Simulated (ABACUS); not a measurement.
**Single-point calculation at one volume of an equation of state, with input and output: LiF (part 1 of 2)**

- system: LiF (Fm-3m, 2 atoms in the cell)
- method: Kohn-Sham DFT of a periodic cell, M06-L, SG15 ONCV 1.2 PBE, no spin polarisation (ABACUS 3.10.1)

The structure derives from an entry of the Crystallography Open Database. It belongs to a series of runs on one base structure; here: volume scaled by 0.98.

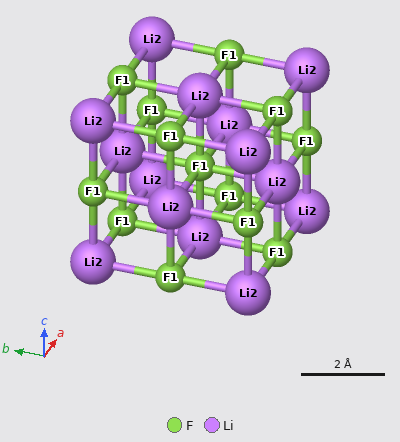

*The structure as given in the input (ball-and-stick view of the cell 4 times as large as that of the calculation, set on its symmetry axes, seen at an oblique angle; atoms are numbered from 1 in the order of the input).*

Near neighbours in the crystal (not all of them lie inside the picture): F has 6 Li at 2.00 Å; Li has 6 F at 2.00 Å.

## Input
```
INPUT_PARAMETERS
suffix              LiF
calculation         scf
basis_type          pw
pseudo_dir          ./
latname             fcc
symmetry            1
dft_functional      MGGA_X_M06_L+MGGA_C_M06_L
ecutwfc             97
pseudo_rcut         10
nspin               1
nbands              9
ks_solver           dav
smearing_method     fd
smearing_sigma      0.00367493
scf_thr             1e-08
scf_nmax            100
mixing_type         broyden
mixing_beta         0.7
cal_force           1
cal_stress          1
mixing_tau          1
kpar                4
```

## File STRU
```
ATOMIC_SPECIES
F 18.9984 F_ONCV_PBE-1.2.upf
Li 6.9400 Li_ONCV_PBE-1.2.upf

LATTICE_CONSTANT
7.5607292717

ATOMIC_POSITIONS
Direct

F
0.0
1
0.5000000000 0.5000000000 0.5000000000 1 1 1

Li
0.0
1
0.0000000000 0.0000000000 0.0000000000 1 1 1
```

## File KPT
```
K_POINTS
0
Gamma
7 7 7 0 0 0
```

Launched with:
```bash
OMP_NUM_THREADS=1 mpirun -np 4 abacus > log
```

## The program's output
```
ABACUS v3.10.1

               Atomic-orbital Based Ab-initio Computation at UStc

 ------------------------------------------------------------------------------------

 READING GENERAL INFORMATION
                           global_out_dir = OUT.LiF/
                           global_in_card = INPUT
                               pseudo_dir = ./
                              orbital_dir =
                                    DSIZE = 4
                                    GSIZE = 1

 READING UNITCELL INFORMATION
                                    ntype = 2
                  lattice constant (Bohr) = 7.56073
              lattice constant (Angstrom) = 4.00096

 READING ATOM TYPE 1
                               atom label = F
                      L=0, number of zeta = 1
                      L=1, number of zeta = 1
                      L=2, number of zeta = 1
             number of atom for this type = 1

 READING ATOM TYPE 2
                               atom label = Li
                      L=0, number of zeta = 1
                      L=1, number of zeta = 1
                      L=2, number of zeta = 1
             number of atom for this type = 1

                        TOTAL ATOM NUMBER = 2
DIRECT COORDINATES
    atom                   x                   y                   z     mag                  vx                  vy                  vz
taud_F1            0.5000000000        0.5000000000        0.5000000000  0.0000        0.0000000000        0.0000000000        0.0000000000
taud_Li1            0.0000000000        0.0000000000        0.0000000000  0.0000        0.0000000000        0.0000000000        0.0000000000

                          Volume (Bohr^3) = 108.052
                             Volume (A^3) = 16.0116

 Lattice vectors: (Cartesian coordinate: in unit of a_0)
                 -0.5                  +0                +0.5
                   +0                +0.5                +0.5
                 -0.5                +0.5                  +0
 Reciprocal vectors: (Cartesian coordinate: in unit of 2 pi/a_0)
                   -1                  -1                  +1
                   +1                  +1                  +1
                   -1                  +1                  -1
 The esolver type has been set to : ksdft_pw

                PAO radial cut off (Bohr) = 10

 Read in pseudopotential file is F_ONCV_PBE-1.2.upf
                     pseudopotential type = NC
          exchange-correlation functional = PBE
                 nonlocal core correction = 0
                        valence electrons = 7
                                     lmax = 1
                           number of zeta = 0
                     number of projectors = 4
                           L of projector = 0
                           L of projector = 0
                           L of projector = 1
                           L of projector = 1
 XC functional updated to : MGGA_X_M06_L+MGGA_C_M06_L
          exchange-correlation functional = MGGA_X_M06_L+MGGA_C_M06_L
                PAO radial cut off (Bohr) = 10

 Read in pseudopotential file is Li_ONCV_PBE-1.2.upf
                     pseudopotential type = NC
          exchange-correlation functional = PBE
                 nonlocal core correction = 0
                        valence electrons = 3
                                     lmax = 1
                           number of zeta = 0
                     number of projectors = 4
                           L of projector = 0
                           L of projector = 0
                           L of projector = 1
                           L of projector = 1
 XC functional updated to : MGGA_X_M06_L+MGGA_C_M06_L
          exchange-correlation functional = MGGA_X_M06_L+MGGA_C_M06_L
     initial pseudo atomic orbital number = 0

 SETUP THE ELECTRONS NUMBER
             electron number of element F = 7
       total electron number of element F = 7
            electron number of element Li = 3
      total electron number of element Li = 3
            AUTOSET number of electrons:  = 10
                           occupied bands = 5
                                   NBANDS = 9
                                   NLOCAL = 18

%%%%%%%%%%%%%%%%%%%%%%%%%%%%%%%%%%%%%%%%%%%%%%%%%%%%%%%%%%%%%%%%%%%%%%%%%%%%%%%%%%%%%%%%%%%%%%%%%%%%%%%%%%
 Warning: the number of valence electrons in pseudopotential > 1 for Li: [He] 2s1
 Pseudopotentials with additional electrons can yield (more) accurate outcomes, but may be less efficient.
 If you're confident that your chosen pseudopotential is appropriate, you can safely ignore this warning.
%%%%%%%%%%%%%%%%%%%%%%%%%%%%%%%%%%%%%%%%%%%%%%%%%%%%%%%%%%%%%%%%%%%%%%%%%%%%%%%%%%%%%%%%%%%%%%%%%%%%%%%%%%

 SETUP THE PLANE WAVE BASIS
 energy cutoff for charge/potential (unit:Ry) = 388
            fft grid for charge/potential = [ 36, 36, 36 ]
                        fft grid division = [ 1, 1, 1 ]
        big fft grid for charge/potential = [ 36, 36, 36 ]
                                     nbxx = 46656
                                     nrxx = 46656

 SETUP PLANE WAVES FOR CHARGE/POTENTIAL
                    number of plane waves = 13851
                         number of sticks = 757

 PARALLEL PW FOR CHARGE/POTENTIAL
     PROC   COLUMNS(POT)             PW
        1            757          13851
 --------------- sum -------------------
        1            757          13851
                            number of |g| = 189
                                  max |g| = 560
                                  min |g| = 0

----------- Double Check Mixing Parameters Begin ------------
mixing_type: broyden
mixing_beta: 0.7
mixing_gg0: 1
mixing_gg0_min: 0.1
mixing_ndim: 8
----------- Double Check Mixing Parameters End ------------

 LATTICE VECTORS: (CARTESIAN COORDINATE: IN UNIT OF A0)
                 -0.5                  +0                +0.5
                   +0                +0.5                +0.5
                 -0.5                +0.5                  +0
                       right hand lattice = 1
                                   NORM_A = 0.707107
                                   NORM_B = 0.707107
                                   NORM_C = 0.707107
                           ALPHA (DEGREE) = 60
                           BETA  (DEGREE) = 60
                           GAMMA (DEGREE) = 60

 The lattice vectors have been changed (STRU_SIMPLE.cif)

(for optimal symmetric configuration:)
                             BRAVAIS TYPE = 3
                     BRAVAIS LATTICE NAME = 03. Cubic F (face-centered)
                                    ibrav = 3
                                    IBRAV = 3
                                  BRAVAIS = FACE CENTERED CUBIC
                       LATTICE CONSTANT A = 1
Original cell was already a primitive cell.
                        ROTATION MATRICES = 48
              PURE POINT GROUP OPERATIONS = 48
                   SPACE GROUP OPERATIONS = 48
                              POINT GROUP = O_h
               POINT GROUP IN SPACE GROUP = O_h

 SETUP K-POINTS
                                    nspin = 1
                   Input type of k points = Monkhorst-Pack(Gamma)
                                   nkstot = 343
                       right hand lattice = 1
(for reciprocal lattice: )
                             BRAVAIS TYPE = 2
                     BRAVAIS LATTICE NAME = 02. Cubic I (body-centered)
                                    ibrav = 2
                       right hand lattice = 1
(for k-lattice: )
                             BRAVAIS TYPE = 2
                     BRAVAIS LATTICE NAME = 02. Cubic I (body-centered)
                                    ibrav = 2
                       right hand lattice = 1
                        ROTATION MATRICES = 48
                               nkstot_ibz = 20
K-POINTS REDUCTION ACCORDING TO SYMMETRY
     IBZ    DIRECT_X    DIRECT_Y    DIRECT_Z  WEIGHT  ibz2bz
       1  0.00000000  0.00000000  0.00000000  0.0029       0
       2  0.14285714  0.14285714  0.14285714  0.0233       1
       3  0.28571429  0.28571429  0.28571429  0.0233       2
       4  0.42857143  0.42857143  0.42857143  0.0233       3
       5  0.14285714  0.14285714  0.00000000  0.0175       8
       6  0.28571429  0.14285714  0.28571429  0.0700       9
       7  0.42857143  0.28571429  0.42857143  0.0700      10
       8 -0.42857143  0.42857143  0.42857143  0.0700      11
       9  0.42857143  0.28571429  0.28571429  0.0700      12
      10  0.28571429  0.14285714  0.14285714  0.0350      13
      11  0.28571429  0.28571429  0.00000000  0.0175      16
      12  0.42857143  0.42857143  0.14285714  0.0700      17
      13 -0.28571429  0.42857143  0.42857143  0.0700      18
      14 -0.42857143  0.28571429  0.28571429  0.0350      19
      15  0.42857143  0.42857143  0.00000000  0.0175      24
      16 -0.14285714  0.42857143  0.42857143  0.0350      25
      17  0.42857143  0.28571429  0.14285714  0.0700      66
      18 -0.42857143  0.42857143  0.28571429  0.1399      67
      19 -0.42857143  0.42857143  0.14285714  0.0700      74
      20 -0.28571429  0.42857143  0.28571429  0.0700      75

                               nkstot now = 20
[... K-POINTS DIRECT COORDINATES: 20 rows ...]

           k-point number in this process = 5
       minimum distributed K point number = 5
[... stars of the k points ...]

[... K-POINTS CARTESIAN COORDINATES: 5 rows ...]

[... K-POINTS DIRECT COORDINATES: 5 rows ...]

 SETUP PLANE WAVES FOR WAVE FUNCTIONS
     energy cutoff for wavefunc (unit:Ry) = 97
              fft grid for wave functions = [ 36, 36, 36 ]
                    number of plane waves = 2085
                         number of sticks = 211

 PARALLEL PW FOR WAVE FUNCTIONS
     PROC   COLUMNS(POT)             PW
        1            211           2085
 --------------- sum -------------------
        1            211           2085

 SETUP NONLOCAL PSEUDOPOTENTIALS IN PLANE WAVE BASIS
 F non-local projectors:
 projector 1 L=0
 projector 2 L=0
 projector 3 L=1
 projector 4 L=1
 Li non-local projectors:
 projector 1 L=0
 projector 2 L=0
 projector 3 L=1
 projector 4 L=1
      TOTAL NUMBER OF NONLOCAL PROJECTORS = 16

 Init Non-Local PseudoPotential table :
 Init Non-Local-Pseudopotential done.

                                     npwx = 1807

 -------------------------------------------
 SELF-CONSISTENT
 -------------------------------------------
                                 init_chg = atomic

 PW ALGORITHM --------------- ION=   1  ELEC=   1--------------------------------

 Density error is 0.110253726283
                          Error Threshold = 0.01
----------------------------------------------------------
     Energy           Rydberg                 eV
----------------------------------------------------------
 E_KohnSham     -62.3527660049       -848.3529037270
 E_Harris       -60.3641999296       -821.2970742532
 E_Fermi        0.1756851201         2.3903186877
----------------------------------------------------------

 PW ALGORITHM --------------- ION=   1  ELEC=   2--------------------------------

 Density error is 0.00340978102788
                          Error Threshold = 0.00110253726283
----------------------------------------------------------
     Energy           Rydberg                 eV
----------------------------------------------------------
 E_KohnSham     -62.4014458564       -849.0152270857
 E_Harris       -62.6026577813       -851.7528557704
 E_Fermi        0.3572215395         4.8602483862
----------------------------------------------------------

 PW ALGORITHM --------------- ION=   1  ELEC=   3--------------------------------

 Density error is 0.000608767787408
                          Error Threshold = 3.40978102788e-05
```

The M06-L equation of state behind this (2 atoms in its input) took 9.2 s on 4 MPI ranks of Intel Xeon Platinum 8488C (Sapphire Rapids). The host was shared with other jobs.
